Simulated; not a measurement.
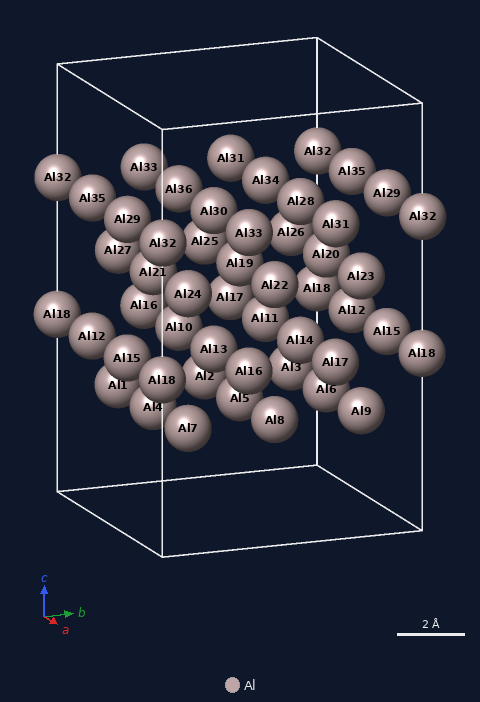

*The input geometry (spheres-only view of the cell of the calculation, with the vacuum cut short, seen slightly off an axis; atoms are numbered from 1 in the order of the input). An atom can appear more than once, as a periodic image.*

**Al: single-point calculation (part 1 of 2)**

Al (slab, 36 atoms in the cell), computed with DFT PBE+D3(BJ), scalar-relativistic, plane waves, PAW, no spin polarisation.

The structure derives from an entry of the Crystallography Open Database. It belongs to a series of runs on one base structure; here: the slab at its places in the relaxed adsorbed structure. Figures and captions count atoms from 1; the log counts them from 0 in places.

**Input**
```yaml
crystal:
  lattice:
    - [8.4486369609, 0.0, 0.0]
    - [0.0, 8.4486369609, 0.0]
    - [0.0, 0.0, 27.6650884869]
  atoms:
    - { symbol: Al, position: [0.1666666667, 0.1666666667, 0.2891731217] }
    - { symbol: Al, position: [0.1666666667, 0.5, 0.2891731217] }
    - { symbol: Al, position: [0.1666666667, 0.8333333333, 0.2891731217] }
    - { symbol: Al, position: [0.5, 0.1666666667, 0.2891731217] }
    - { symbol: Al, position: [0.5, 0.5, 0.2891731217] }
    - { symbol: Al, position: [0.5, 0.8333333333, 0.2891731217] }
    - { symbol: Al, position: [0.8333333333, 0.1666666667, 0.2891731217] }
    - { symbol: Al, position: [0.8333333333, 0.5, 0.2891731217] }
    - { symbol: Al, position: [0.8333333333, 0.8333333333, 0.2891731217] }
    - { symbol: Al, position: [0.3333333333, 0.3333333333, 0.3611541974] }
    - { symbol: Al, position: [0.3333333333, 0.6666666667, 0.3611541974] }
    - { symbol: Al, position: [0.3333333333, 0.0, 0.3611541974] }
    - { symbol: Al, position: [0.6666666667, 0.3333333333, 0.3611541974] }
    - { symbol: Al, position: [0.6666666667, 0.6666666667, 0.3611541974] }
    - { symbol: Al, position: [0.6666666667, 0.0, 0.3611541974] }
    - { symbol: Al, position: [0.0, 0.3333333333, 0.3611541974] }
    - { symbol: Al, position: [0.0, 0.6666666667, 0.3611541974] }
    - { symbol: Al, position: [0.0, 0.0, 0.3611541974] }
    - { symbol: Al, position: [0.5028382295, 0.4995950409, 0.4413393507] }
    - { symbol: Al, position: [0.5030107587, 0.8326743804, 0.4412740713] }
    - { symbol: Al, position: [0.5028885239, 0.1661181022, 0.4413331224] }
    - { symbol: Al, position: [0.8357755828, 0.4995979136, 0.4413442495] }
    - { symbol: Al, position: [0.8358065388, 0.8325421536, 0.4410974903] }
    - { symbol: Al, position: [0.835645805, 0.1665508509, 0.4410786259] }
    - { symbol: Al, position: [0.1692634328, 0.4995081315, 0.4411548506] }
    - { symbol: Al, position: [0.1697037984, 0.8325453421, 0.4409102529] }
    - { symbol: Al, position: [0.1698509943, 0.1666928746, 0.4408710948] }
    - { symbol: Al, position: [0.6697073358, 0.6660022885, 0.517720872] }
    - { symbol: Al, position: [0.6709482762, -0.0007373212, 0.5175752056] }
    - { symbol: Al, position: [0.6697120667, 0.3325026042, 0.5174195854] }
    - { symbol: Al, position: [0.0033095077, 0.6666880284, 0.5172691982] }
    - { symbol: Al, position: [0.0045955931, 0.0006505888, 0.5155549664] }
    - { symbol: Al, position: [0.0029235456, 0.3336494992, 0.5172796549] }
    - { symbol: Al, position: [0.3363572214, 0.6660177848, 0.51703786] }
    - { symbol: Al, position: [0.3373092686, -0.0006568863, 0.5170624569] }
    - { symbol: Al, position: [0.3359167091, 0.3324875726, 0.5173256178] }
basis:
  ecutwfc: 420
kpoints:
  mp_grid: { grid: [3, 3, 1] }
hamiltonian:
  xc: pbe
  dispersion: d3bj
scf:
  occupations: { method: gaussian, width: 0.1 }
output:
  forces: true
  eigenvalues: true
  write_density: true
  volumetric_format: npy
efield:
  axis: 3
  dipole_correction: true
  ramp_width: 0.04
```

Run on 4 threads of Intel Xeon (Granite Rapids), 32 GiB of memory available, shared host.

Launch command:
```bash
dft run input.yaml --threads 4 --pin off --max-ram 10240MiB --backend cpu --events-out ev --progress --plain --runs-dir out
```

**Output**
```
Engine: dft, x86_64-unknown-linux-gnu
Pseudopotentials: kind: paw
Pseudopotential: Al, paw, valence charge 3, recommended cutoff 420 eV (normal), Al.paw
Functional definition: PBE
  parameter kappa = 0.804
  parameter beta = 0.06672455060314922
  exchange = pbe_x(kappa = kappa, mu = beta*pi^2/3)
  correlation = pbe_c(beta = beta)
Crystal: 36 atoms, lattice volume = 1974.719 Å³
Basis set: ecut = 420 eV, 38577 PW (Γ), exchange–correlation on 120×120×384 points (8 copies of the dense FFT grid, shifted against one another)
Bands: 90, of which v1, the nominal top of the filled ones, is band 54 counted from 1 (53 counted from 0)
Symmetry: 1 space group operations
Space group: P1 (ITA 1), of the structure as read, at distance tolerance 1.3e-4 Å
k-points: 5 of 9 (time reversal used)
Non-local potential: Al, projectors of the file, l = 0: 2, l = 1: 2, l = 2: 1
PAW form: soft (Blöchl's): semilocal exchange-correlation on the pseudo side does not see the compensation charge
PAW one-centre angular grid: Al, 110 points (default); XC on 64 Gauss nodes
Initial density: superposition of atomic densities (neutral atoms: chi_scale 0, normalization atom), corrected by the library's trained network
Initial wavefunctions: pseudopotential atomic-orbital guess
Functional: x = pbe(κ = 0.804, μ = 0.2195149727645171), c = pbe(β = 0.06672455060314922)
SCF iter   1: F=—  HF=-19350.641757 eV  |F-HF|=—  |Δ(HF+E_count)|=         —  Δρ=1.21e-3  dr2=3.54e-1  ethr=1.77e-3  p=0.005 e·Å  D=4.29e-4 V/Å  ΔV_dip=-0.01 eV  dr2_dipole=1.80e-2  V_vac-E_F(+/−)=4.07/4.08 eV  ⟨swp⟩=9.6  Hψ=2859  notcnv=0  defer=4
efield: sawtooth ramp at fractional position 0.8834 (placed from the atoms, in the widest stretch of the axis that holds none; the zero of the levels goes with the place), width 0.0400; the density the first Hamiltonian is built on has a dipole p = 0.005 e·Å; the dipole correction subtracts the counter field D = 4.29e-4 V/Å, which shifts the + side's vacuum level by -0.01 eV against the − side's; the planar-averaged density in the ramp window peaks in size at 1.6e-6 e/Å³
preconditioner: auto → LDOS  [insulator: Δε(μ)=0.260 eV  Ē_g=6.124 eV  σ=0.100 eV  W_gap=0.86  n_scr=162 (ndim 8)  ℏωp=8.7 eV  f_vac=0.586  D(μ)=5.90/eV (n_scr^D=6)  ε∞_Penn≈3.0  β→1.0]
SCF iter   2: F=—  HF=-19350.692440 eV  |F-HF|=—  |Δ(HF+E_count)|=   5.07e-2  Δρ=1.30e-3  dr2=6.48e-1  ethr=3.28e-4  p=0.023 e·Å  D=2.14e-3 V/Å  ΔV_dip=-0.06 eV  dr2_dipole=2.91e-2  V_vac-E_F(+/−)=4.52/4.58 eV  ⟨swp⟩=2.4  Hψ=790  notcnv=0  defer=104
SCF iter   3: F=—  HF=-19350.625634 eV  |F-HF|=—  |Δ(HF+E_count)|=   6.68e-2  Δρ=2.70e-4  dr2=1.56e-2  ethr=3.28e-4  p=0.015 e·Å  D=1.33e-3 V/Å  ΔV_dip=-0.04 eV  dr2_dipole=8.47e-4  V_vac-E_F(+/−)=4.35/4.39 eV  ⟨swp⟩=2.0  Hψ=477  notcnv=0  defer=104
SCF iter   4: F=—  HF=-19350.624580 eV  |F-HF|=—  |Δ(HF+E_count)|=   1.05e-3  Δρ=5.76e-5  dr2=6.08e-4  ethr=1.44e-5  p=0.014 e·Å  D=1.33e-3 V/Å  ΔV_dip=-0.04 eV  dr2_dipole=4.01e-8  V_vac-E_F(+/−)=4.34/4.38 eV  ⟨swp⟩=2.0  Hψ=530  notcnv=0  defer=104
SCF iter   5: F=—  HF=-19350.624592 eV  |F-HF|=—  |Δ(HF+E_count)|=   1.19e-5  Δρ=1.46e-5  dr2=7.75e-5  ethr=5.63e-7  p=0.014 e·Å  D=1.24e-3 V/Å  ΔV_dip=-0.03 eV  dr2_dipole=2.85e-5  V_vac-E_F(+/−)=4.34/4.37 eV  ⟨swp⟩=2.6  Hψ=615  notcnv=0  defer=104
SCF iter   6: F=—  HF=-19350.625782 eV  |F-HF|=—  |Δ(HF+E_count)|=   1.19e-3  Δρ=5.41e-6  dr2=1.61e-6  ethr=7.17e-8  p=0.014 e·Å  D=1.33e-3 V/Å  ΔV_dip=-0.04 eV  dr2_dipole=5.32e-7  V_vac-E_F(+/−)=4.34/4.37 eV  ⟨swp⟩=2.2  Hψ=687  notcnv=0  defer=23
SCF iter   7: F=—  HF=-19350.625785 eV  |F-HF|=—  |Δ(HF+E_count)|=   2.24e-6  Δρ=1.62e-6  dr2=2.61e-7  ethr=1.50e-9  p=0.014 e·Å  D=1.31e-3 V/Å  ΔV_dip=-0.04 eV  dr2_dipole=1.01e-8  V_vac-E_F(+/−)=4.34/4.37 eV  ⟨swp⟩=2.4  Hψ=603  notcnv=0  defer=23
SCF iter   8: F=-19350.625785 eV  HF=-19350.625785 eV  |F-HF|=2.65e-8  |Δ(HF+E_count)|=   9.69e-8  Δρ=5.63e-7  dr2=5.30e-8  ethr=9.26e-11  p=0.014 e·Å  D=1.32e-3 V/Å  ΔV_dip=-0.04 eV  dr2_dipole=1.85e-8  V_vac-E_F(+/−)=4.34/4.37 eV  ⟨swp⟩=42.6  Hψ=3798  notcnv=0
SCF 1 converged in 8 iterations: F = -19350.625785 eV  dr2 = 5.30e-8
  greatest PAW one-centre occupation: 0.472 electrons in one spin orbital (limit 2), on the Al atom at site 28 (counted from 0), in its partial waves of l = 0
```

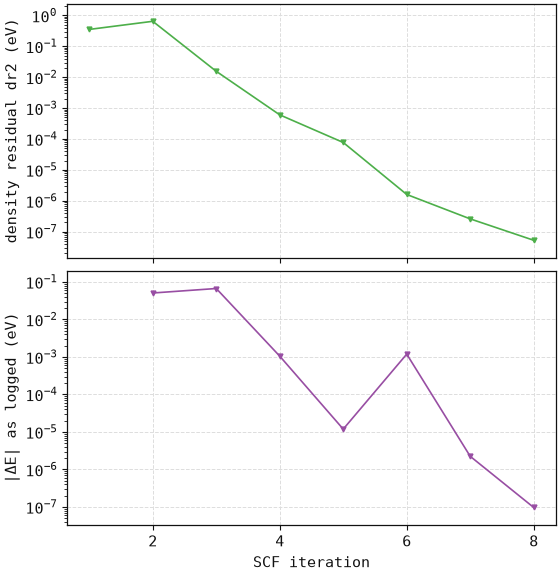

*Convergence of the self-consistent field: density residual dr2 and size of the energy change against the SCF iteration.*

The residual falls almost steadily, with no more than small rises.

```
SCF converged after 8 iterations
Free energy (F): -19350.625785 eV
Harris-Foulkes:  -19350.625785 eV  (|F-HF|=2.65e-8)
Internal energy: -19350.590499 eV  (E = F + TS)
E sigma→0 (E₀):  -19350.608142 eV
Entropy (-TS):   -0.035286 eV (-0.980 meV/atom)
Fermi energy:    -0.588416 eV
Dipole field:    D = 0.001257 V/Å  (p = 0.013720 e·Å, saw-weighted, corrected)
Work function:   Φ+ = 4.3362 eV   Φ− = 4.3710 eV
Levels:          The Fermi level and band energies are counted from a zero that moves with the ramp; work functions are not
--- Per-component energies (eV) ---
  E_band       = -510.636246
  E_kinetic    = 773.701589
  E_local      = -32546.818887  (includes V_loc(G=0)·N_el)
  E_nonlocal   = 377.751550
  E_hartree    = 16011.473248
  E_xc         = -1404.384503
  E_vxc        = -1007.362460  (∫ρ·V_xc dr)
  E_paw        = -16822.783132  (= ΣΔE_a)
  E_vpaw       = -130.854990  (= ΣTr[D̂ρ^β])
  E_aug_tail   = -0.000074  (compensation charges beyond the density's cutoff)
  E_efield     = 0.000009  (sawtooth field / dipole correction)
  E_vefield    = 0.004869  (∫n·V_field dr)
  E_ewald      = 14269.129098
  E_disp       = -8.659397  (pairwise vdW)
  E_smearing   = -0.035286  (= −TS)
  E_closure    = 0.000000  (closes the sum)
  Σ components = -19350.625785   (vs F -19350.625785, Δ=0.00e0)
```
